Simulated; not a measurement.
# Sb (Pm-3m, 1 atom in the cell): a soft mode frozen in, part 2 of 2

Which phase does Sb (Pm-3m, 1 atom in the cell) fall into along its unstable mode, and how much energy does it gain?

DFT PBEsol, scalar-relativistic, plane waves, norm-conserving pseudopotentials.

So far, highest frequency on the path or at a solved wavevector (cm⁻¹): step 2 (the dispersion) 127. Also lowest frequency on the path (cm⁻¹): step 2 -132.

This is not the structure that Sb takes at ambient pressure and room temperature (space group No. 166); it is a model or a phase of other conditions.

### 6. Relaxation from the frozen mode

Starting from the lowest point found, all atoms and the cell are let go, so that strain and other modes of the same symmetry can join in.

The input, input.yaml:

```yaml
crystal:
  lattice:
    - [3.0602051925, 3.0602051925, 0.0]
    - [3.0602051925, 0.0, 3.0602051925]
    - [3.0602051925, 0.0, -3.0602051925]
  atoms:
    - { symbol: Sb, position: [-0.026412947, 0.0132064735, 0.0396194206] }
    - { symbol: Sb, position: [0.026412947, 0.4867935265, 0.4603805794] }
kpoints:
  mp_grid: { grid: [12, 12, 12] }
hamiltonian:
  xc: pbesol
  pseudopotentials: { kind: nc }
scf:
  occupations: { method: methfessel_paxton, width: 0.15 }
output:
  forces: true
  stress: true
  eigenvalues: true
relax:
  adjacent_minimum: "off"
  f_tol: 0.002
  max_steps: 120
  cell: { stress_tol: 0.03 }
```

On the command line:

```bash
dft run input.yaml --threads 4 --pin off --max-ram 7168MiB --backend cpu --events-out ev --progress --plain --runs-dir out
```

Numbers of over 12 decimals in the logs are rounded to 6 here.

Output:

```text
[...]
Crystal: 2 atoms, lattice volume = 57.317 Å³
Basis set: ecut = 1088.45545 eV, 4645 PW (Γ), exchange–correlation on 96×96×96 points (8 copies of the dense FFT grid, shifted against one another)
Bands: 19, of which v1, the nominal top of the filled ones, is band 15 counted from 1 (14 counted from 0)
Symmetry: 12 space group operations
[...]
k-points: 189 of 1728
[...]
SCF iter   1: F=—  HF=-4939.525545 eV  |F-HF|=—  |Δ(HF+E_count)|=         —  Δρ=1.50e-2  dr2=9.91e-2  ethr=3.10e-3  ⟨swp⟩=5.5  Hψ=16838  notcnv=0
[...]
SCF iter   7: F=-4939.511492 eV  HF=-4939.511492 eV  |F-HF|=1.53e-8  |Δ(HF+E_count)|=   4.35e-8  S|Δr|=    0.00e0  Δρ=8.03e-6  dr2=2.74e-8  ethr=3.33e-10  ⟨swp⟩=6.6  Hψ=17744  notcnv=0
SCF 1 converged in 7 iterations: F = -4939.511492 eV  dr2 = 2.74e-8
relax step   1: F+E_penalty+E_count = -4939.51149171 eV  Δ(F+E_penalty+E_count) = +0.000e0 eV  max|allowed force component| = 7.720e-2 eV/Å  Δτ_max = 0.0000 Å  P = +1.911 GPa  Ω = 57.317 Å³  (7 SCF iters, dr2 threshold 1.00e-7 eV, accepted)
Crystal: 2 atoms, lattice volume = 60.435 Å³
Basis set: ecut = 1088.45545 eV, 4933 PW (Γ), exchange–correlation on 96×96×96 points (8 copies of the dense FFT grid, shifted against one another)
[...]
iter 1 solved again at ethr=6.87e-6 eV; its pass at ethr=3.10e-3 eV (dr2=2.06e-3 eV) is discarded
[...]
SCF iter   5: F=-4939.513061 eV  HF=-4939.513061 eV  |F-HF|=5.65e-9  |Δ(HF+E_count)|=   3.25e-7  S|Δr|=    0.00e0  Δρ=8.51e-6  dr2=3.15e-8  ethr=6.67e-10  ⟨swp⟩=7.4  Hψ=18245  notcnv=0
SCF 2 converged in 5 iterations: F = -4939.513061 eV  dr2 = 3.15e-8
relax step   2: F+E_penalty+E_count = -4939.51306061 eV  Δ(F+E_penalty+E_count) = -1.569e-3 eV  max|allowed force component| = 1.521e-1 eV/Å  Δτ_max = 0.0174 Å  P = -1.724 GPa  Ω = 60.435 Å³  energy of the carried Pulay correction = -2.150e-3 eV  (5 SCF iters, dr2 threshold 2.00e-7 eV, accepted)
Crystal: 2 atoms, lattice volume = 58.991 Å³
Basis set: ecut = 1088.45545 eV, 4819 PW (Γ), exchange–correlation on 96×96×96 points (8 copies of the dense FFT grid, shifted against one another)
[...]
SCF iter   4: F=-4939.526204 eV  HF=-4939.526204 eV  |F-HF|=2.72e-8  |Δ(HF+E_count)|=   5.30e-6  S|Δr|=    0.00e0  Δρ=2.68e-5  dr2=1.55e-7  ethr=6.67e-10  ⟨swp⟩=6.1  Hψ=21007  notcnv=0
SCF 3 converged in 4 iterations: F = -4939.526204 eV  dr2 = 1.55e-7
relax step   3: F+E_penalty+E_count = -4939.52620446 eV  Δ(F+E_penalty+E_count) = -1.314e-2 eV  max|allowed force component| = 3.882e-2 eV/Å  Δτ_max = 0.0125 Å  P = +0.016 GPa  Ω = 58.991 Å³  energy of the carried Pulay correction = -1.169e-3 eV  (4 SCF iters, dr2 threshold 2.00e-7 eV, accepted)
[...]
relax step   4: F+E_penalty+E_count = -4939.52671758 eV  Δ(F+E_penalty+E_count) = -5.131e-4 eV  max|allowed force component| = 1.475e-2 eV/Å  Δτ_max = 0.0164 Å  P = -0.113 GPa  Ω = 59.499 Å³  energy of the carried Pulay correction = -1.517e-3 eV  (4 SCF iters, dr2 threshold 9.42e-8 eV, accepted)
[...]
relax step   5: F+E_penalty+E_count = -4939.52705335 eV  Δ(F+E_penalty+E_count) = -3.358e-4 eV  max|allowed force component| = 1.725e-3 eV/Å  Δτ_max = 0.0042 Å  P = -0.015 GPa  Ω = 59.308 Å³  energy of the carried Pulay correction = -1.386e-3 eV  (4 SCF iters, dr2 threshold 4.02e-8 eV, accepted)
[...]
relax step   6: F+E_penalty+E_count = -4939.53004717 eV  Δ(F+E_penalty+E_count) = -2.994e-3 eV  max|allowed force component| = 1.725e-3 eV/Å  Δτ_max = 0.0000 Å  P = +0.137 GPa  Ω = 59.308 Å³  stress off target by 2.96e-1 GPa  SCF on the basis re-selected at this cell (its energy is not comparable with the rows above)  (6 SCF iters)
[...]
relax step   7: F+E_penalty+E_count = -4939.53016520 eV  Δ(F+E_penalty+E_count) = -1.180e-4 eV  max|allowed force component| = 1.465e-3 eV/Å  Δτ_max = 0.0027 Å  P = +0.014 GPa  Ω = 59.525 Å³  energy of the carried Pulay correction = -1.526e-4 eV  (4 SCF iters, dr2 threshold 2.00e-7 eV, accepted)
[...]
relax step   8: F+E_penalty+E_count = -4939.53015571 eV  Δ(F+E_penalty+E_count) = +9.488e-6 eV  max|allowed force component| = 9.844e-5 eV/Å  Δτ_max = 0.0001 Å  P = +0.000 GPa  Ω = 59.548 Å³  energy of the carried Pulay correction = -1.690e-4 eV  (4 SCF iters, dr2 threshold 5.34e-9 eV, accepted)
[...]
SCF iter   5: F=-4939.530343 eV  HF=-4939.530343 eV  |F-HF|=2.73e-12  |Δ(HF+E_count)|=  5.46e-12  S|Δr|=    0.00e0  Δρ=3.05e-8  dr2=7.31e-13  ethr=1.00e-12  ⟨swp⟩=5.9  Hψ=14247  notcnv=0
SCF 9 converged in 5 iterations: F = -4939.530343 eV  dr2 = 7.31e-13
relax step   9: F+E_penalty+E_count = -4939.53034334 eV  Δ(F+E_penalty+E_count) = -1.876e-4 eV  max|allowed force component| = 9.522e-5 eV/Å  Δτ_max = 0.0000 Å  P = +0.003 GPa  Ω = 59.548 Å³  stress off target by 1.96e-2 GPa  SCF on the basis re-selected at this cell (its energy is not comparable with the rows above)  (5 SCF iters)
[...]
SCF converged after 5 iterations
[...]
Free energy (F): -4939.530343 eV
[...]
Internal energy: -4939.531592 eV  (E = F + TS)
E sigma→0 (E₀):  -4939.530655 eV
Entropy (-TS):   0.001248 eV (0.624 meV/atom)
Fermi energy:    10.505946 eV
[...]
--- Forces (eV/Å), atoms counted from 1 ---
  atom   1  Sb    -0.00009522     0.00009522     0.00009522
  atom   2  Sb     0.00009522    -0.00009522    -0.00009522
  max |Σ_I F_I| component: 1.39e-17 eV/Å
--- Stress (GPa, compression-positive) ---
        0.003414      -0.008101      -0.008101
       -0.008101       0.003414       0.008101
       -0.008101       0.008101       0.003414
  P = ⅓ Tr σ = 0.0034 GPa (0.034 kbar)
--- Band table (eV; the first three rows and the last of 189) ---
  k-point 0: bands = [... 11 lower, 5.8118, 8.6003, 8.7322, 8.7322, 12.8841, 13.3697, 13.3697, 15.5397]
  k-point 1: bands = [... 11 lower, 5.4097, 8.7464, 8.7464, 8.8670, 12.7971, 13.1073, 13.1073, 15.4474]
  k-point 2: bands = [... 11 lower, 4.5338, 8.7942, 8.7942, 9.3355, 12.5011, 12.5011, 12.5615, 15.2617]
  k-point 188: bands = [... 11 lower, 0.9985, 5.7790, 6.5627, 9.5831, 11.0414, 15.0399, 15.1165, 16.1580]
--- Relaxed structure (7 steps of the walk, 7 accepted, 2 SCFs on fresh bases) ---
  F+E_penalty+E_count = -4939.53034334 eV   max|allowed force component| = 9.522e-5 eV/Å   (the final SCF, on the basis selected at the relaxed cell)
  cell:  # Å, volume = 59.5481 Å³
    - [3.057196, 3.057196, 0.0]
    - [3.057196, 0.0, 3.057196]
    - [3.142798, -0.085602, -3.142798]
  atoms:
    - { symbol: Sb, position: [-0.028314, 0.014157, 0.042471] }
    - { symbol: Sb, position: [0.028314, 0.485843, 0.457529] }
```

Run time: 80 s. Hardware: 4 threads of Arm Neoverse V2, shared host; peak memory 0.91 GiB.

The steps of the relaxation:

```
step  energy less that of the first step (eV)  largest force component (eV/Å)  pressure (GPa)  volume (Å³)
   1                                   0.0000                          0.0772            1.91        57.32
   2                                  -0.0016                          0.1521           -1.72        60.43
   3                                  -0.0147                          0.0388            0.02        58.99
   4                                  -0.0152                          0.0148           -0.11        59.50
   5                                  -0.0156                          0.0017           -0.02        59.31
  6*                                  -0.0186                          0.0017            0.14        59.31
   7                                  -0.0187                          0.0015            0.01        59.53
   8                                  -0.0187                          0.0001            0.00        59.55
  9*                                  -0.0189                          0.0001            0.00        59.55
```

Relaxation steps marked * repeat the geometry before them on a plane-wave basis chosen anew for their cell, so energy and pressure can jump there.

The run keeps the 12 symmetry operations that it works with, so distortions that break them were not tested.

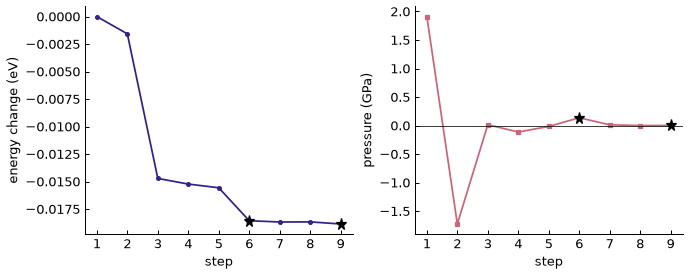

Energy and pressure along the relaxation. Stars mark steps on a basis chosen anew.

```
conventional cell, symmetrised  before   after  change
                         a (Å)   4.328   4.324  -0.1 %
                         b (Å)   4.328   4.324  -0.1 %
                         c (Å)  10.601  11.035  +4.1 %
              volume (Å³/atom)   28.66   29.77  +3.9 %
```

The atoms that moved most (Å, as changes of fractional coordinates times the final cell):

```
atom      dx      dy      dz  length
 Sb1   0.006  -0.006  -0.006   0.010
 Sb2  -0.006   0.006   0.006   0.010
```

Final coordinates:

```
Sb
1.0
     3.05720    3.05720    0.00000
     3.05720    0.00000    3.05720
     3.14280   -0.08560   -3.14280
Sb
2
Direct
  0.97169 0.01416 0.04247
  0.02831 0.48584 0.45753
```

Numbers from this step:

- pressure: 0.003414 GPa
- volume per atom: 29.77 Å³

The distorted start has space group R-3m; the relaxation ends in R-3m.

### 7. The new phase in its own primitive cell

The relaxed structure is symmetrised, reduced to its primitive cell and relaxed tightly, as its phonons need.

input.yaml, the sections that differ from step 6:

```yaml
crystal:
  lattice:
    - [2.1617642561, 1.2480951752, 3.6784131759]
    - [-2.1617642561, 1.2480951752, 3.6784131759]
    - [0.0, -2.4961903503, 3.6784131759]
  atoms:
    - { symbol: Sb, position: [0.7358428356, 0.7358428356, 0.7358428356] }
    - { symbol: Sb, position: [0.2641571644, 0.2641571644, 0.2641571644] }
relax:
  adjacent_minimum: "off"
  f_tol: 0.001
  max_steps: 60
  cell: { stress_tol: 0.01 }
# kpoints, hamiltonian, scf, output: as in step 6
```

Output:

```text
[...]
Crystal: 2 atoms, lattice volume = 59.548 Å³
Basis set: ecut = 1088.45545 eV, 4837 PW (Γ), exchange–correlation on 96×96×96 points (8 copies of the dense FFT grid, shifted against one another)
Bands: 19, of which v1, the nominal top of the filled ones, is band 15 counted from 1 (14 counted from 0)
Symmetry: 12 space group operations
[...]
k-points: 189 of 1728
[...]
k-point 188: bands = [... 11 lower, 1.3946, 9.2897, 9.2897, 10.0553, 10.5018, 10.5018, 11.4646, 17.8327]
--- Relaxed structure (3 steps of the walk, 3 accepted, 1 SCFs on fresh bases) ---
[...]
cell:  # Å, volume = 59.5573 Å³
    - [2.161438, 1.247907, 3.680095]
    - [-2.161438, 1.247907, 3.680095]
    - [0, -2.495814, 3.680095]
  atoms:
    - { symbol: Sb, position: [0.735820, 0.735820, 0.735820] }
    - { symbol: Sb, position: [0.264180, 0.264180, 0.264180] }
[key lines of the parts left out:]
SCF converged after 5 iterations
Free energy (F): -4939.530346 eV
Fermi energy:    10.505893 eV
P = ⅓ Tr σ = 0.0042 GPa (0.042 kbar)
```

It took 34 s on 4 threads; peak memory 0.91 GiB; 2.2 min of CPU time.

Little changed from the start: no atom moved by 0.005 Å and no cell edge by 0.1 %.

Numbers from this step:

```yaml
pressure: 0.004209 GPa
volume_per_atom: 29.78 Å³
```

The largest force component left is 0.65 meV/Å and the pressure is 0.004 GPa, within the tolerances set. The cell now holds 29.78 Å³/atom.

### 8. Modes of the new phase

A relaxed structure may still be a saddle point, so its zone-centre modes are computed. No field response is asked, since the mesh shows no gap.

input.yaml, the sections that differ from step 7:

```yaml
crystal:
  lattice:
    - [2.161437969, 1.2479067932, 3.6800948854]
    - [-2.161437969, 1.2479067932, 3.6800948854]
    - [0.0, -2.4958135864, 3.6800948855]
  atoms:
    - { symbol: Sb, position: [0.735819903, 0.735819903, 0.735819903] }
    - { symbol: Sb, position: [0.264180097, 0.264180097, 0.264180097] }
output:
  eigenvalues: true
phonons:
  method: dfpt
# kpoints, hamiltonian, scf: as in step 7
# relax: removed
```

Output:

```text
[...]
Crystal: 2 atoms, lattice volume = 59.557 Å³
Basis set: ecut = 1088.45545 eV, 4837 PW (Γ), exchange–correlation on 96×96×96 points (8 copies of the dense FFT grid, shifted against one another)
Bands: 19, of which v1, the nominal top of the filled ones, is band 15 counted from 1 (14 counted from 0)
Symmetry: 12 space group operations
k-points: 476 of 1728 (irreducible under 2 space group operations, time reversal used)
[...]
SCF iter   1: F=—  HF=-4939.544551 eV  |F-HF|=—  |Δ(HF+E_count)|=         —  Δρ=1.48e-2  dr2=1.01e-1  ethr=3.10e-3  ⟨swp⟩=5.5  Hψ=42632  notcnv=0
[...]
SCF iter  10: F=-4939.530346 eV  HF=-4939.530346 eV  |F-HF|=0.00e0  |Δ(HF+E_count)|=  1.27e-11  S|Δr|=    0.00e0  Δρ=3.80e-8  dr2=1.28e-12  ethr=1.00e-12  ⟨swp⟩=7.1  Hψ=45884  notcnv=0
SCF 1 converged in 10 iterations: F = -4939.530346 eV  dr2 = 1.28e-12
DFPT response loops at Γ: preconditioner auto → Kerker (q_TF=auto, 2.434 Å⁻¹) (partly filled bands, converged f_vac=0.000); β = 1.00, the filter's whole step (`scf.mixing.beta` (0.50) is not read by the response loops under this deck's `scf.mixing.preconditioner`; to damp them name `kerker` or `kerker_dos`, under which they read `scf.mixing.beta`, and type it under 1.00, their step now; both keys bind the ground state too); Broyden in place of MSR1
the response loops of the zone centre start from zero, take more passes and end by a threshold: the memory limit or budget leaves too little room for the subspace of the ground state's own states beside the solves, or none could be made (phonons.method)
SCF converged after 10 iterations
[...]
Free energy (F): -4939.530346 eV
[...]
Internal energy: -4939.531596 eV  (E = F + TS)
E sigma→0 (E₀):  -4939.530659 eV
Entropy (-TS):   0.001250 eV (0.625 meV/atom)
Fermi energy:    10.505893 eV
[...]
--- Band table (eV; the first three rows and the last of 476) ---
  k-point 0: bands = [... 11 lower, 5.8084, 8.5945, 8.7320, 8.7320, 12.8794, 13.3661, 13.3661, 15.5406]
  k-point 1: bands = [... 11 lower, 5.4334, 8.6166, 8.7231, 8.9121, 12.7867, 13.1389, 13.1410, 15.2323]
  k-point 2: bands = [... 11 lower, 4.5718, 8.6366, 8.7067, 9.2683, 12.4155, 12.5839, 12.6006, 15.0805]
  k-point 475: bands = [... 11 lower, 1.3946, 9.2897, 9.2897, 10.0553, 10.5018, 10.5018, 11.4646, 17.8327]
--- Phonons (Γ-DFPT): 2 representative perturbations + reference, on 476 of 1728 k-points (Σ response iterations 14) ---
  k mesh reduced under 2 symmetry operations, with k and −k counted as one. Each operation leaves every solved perturbation unchanged. A smaller set is not used because it would not reduce the number of displacements times k-points to solve
  ASR residual: 1.878e-3 → 0.000e0 eV/Å²; symmetrization residual: 1.148e-4 eV/Å²
  ASR residual per site (eV/Å²): 1.88e-3 1.88e-3
  Γ frequencies (cm⁻¹): 0.00 0.00 0.00 93.26 93.26 142.26
  non-analytic LO–TO correction: not included (Born effective charges unavailable; polar crystals: no LO–TO splitting at Γ)
```

It took 3.2 min on 4 threads; peak memory 5 GiB.

This step gave:

| Item | Value |
| --- | --- |
| sum-rule residual before enforcement | 0.001878 eV/Å² |
| point group | -3m |
| highest optical mode at the zone centre (no LO-TO term) | 142.3 cm⁻¹ |
| lowest optical zone-centre mode | 93.26 cm⁻¹ |

Patterns of degenerate modes are one choice out of their space. Modes at Γ:

```
mode  frequency (cm⁻¹)  symmetry
   1               0.0  acoustic
   2               0.0  acoustic
   3               0.0  acoustic
   4              93.3        Eg
   5              93.3        Eg
   6             142.3       A1g
```

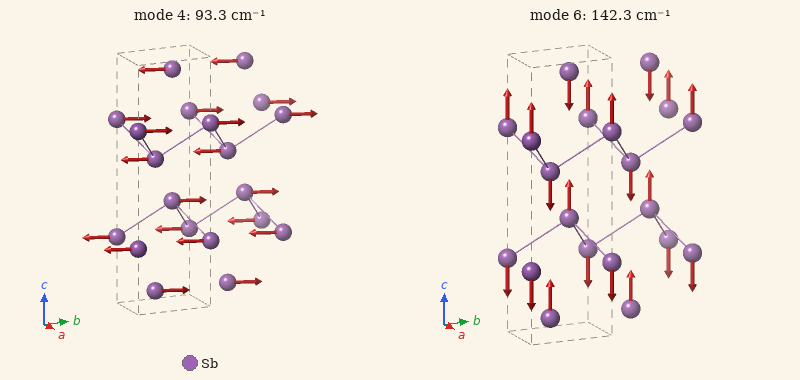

Displacement patterns of modes 4 and 6 at Γ; arrows are exaggerated. Bonds to atoms that aren't drawn are left out. 1×2×1 conventional cells are drawn. Some periodic images of atoms are drawn too.

Before it was imposed, the acoustic sum rule was missed by 0.0019 eV/Å². Small misses are needed for a sound result but don't prove that mesh and cutoff are converged. The lowest optical mode is real, 93.3 cm⁻¹.

### 9. What came out

```
unstable mode of the parent                                                      : q = (-0.5, -0.5, -0.5), 132i cm⁻¹
depth at the lowest point sampled                                                : 17.0 meV/atom
largest atomic shift at that point                                               : 0.14 Å
space group reached (within 0.01 Å)                                              : R-3m
energy gained over the parent (first relaxation, on the mesh of the frozen mode) : 26.5 meV/atom
volume per atom, phase reached                                                   : 29.8 Å³
lowest optical zone-centre mode, phase reached                                   : 93.3 cm⁻¹
highest optical mode at the zone centre (no LO-TO term), phase reached           : 142 cm⁻¹
```

Along this mode the structure falls into R-3m, 26.5 meV/atom below the parent. At the parent's cell the well is 17.02 meV/atom deep on the steps tried, with its lowest point at a shift of 0.14 Å. Relaxing atoms and cell changes the gain by +9.51 meV/atom against the lowest step (energies at zero smearing). The new phase has no imaginary mode at the zone centre of its cell; other wavevectors were not checked. Of the 3 patterns followed to their end from this parent, this one reaches the lowest energy. Each path keeps the symmetry of its pattern, so a lower phase may lie along a pattern not tried. With no gap, or one that is small against the smearing, the frequencies hang on the k mesh and the smearing, most of all near Kohn anomalies. Spin-orbit coupling is left out, which can matter for the heavy elements here. A phonon run warned that its eigensolver left some bands unconverged in a pass.

[Logs are printed without paths, hosts, clocks, repeated set-up lines and the standing remarks that a program may print on its own settings, such as how far it seeks lower states.]

[Hosts, paths, dates, database ids (printed as entryN), source tags and the programs' standing remarks are cut or masked in the printed files.]
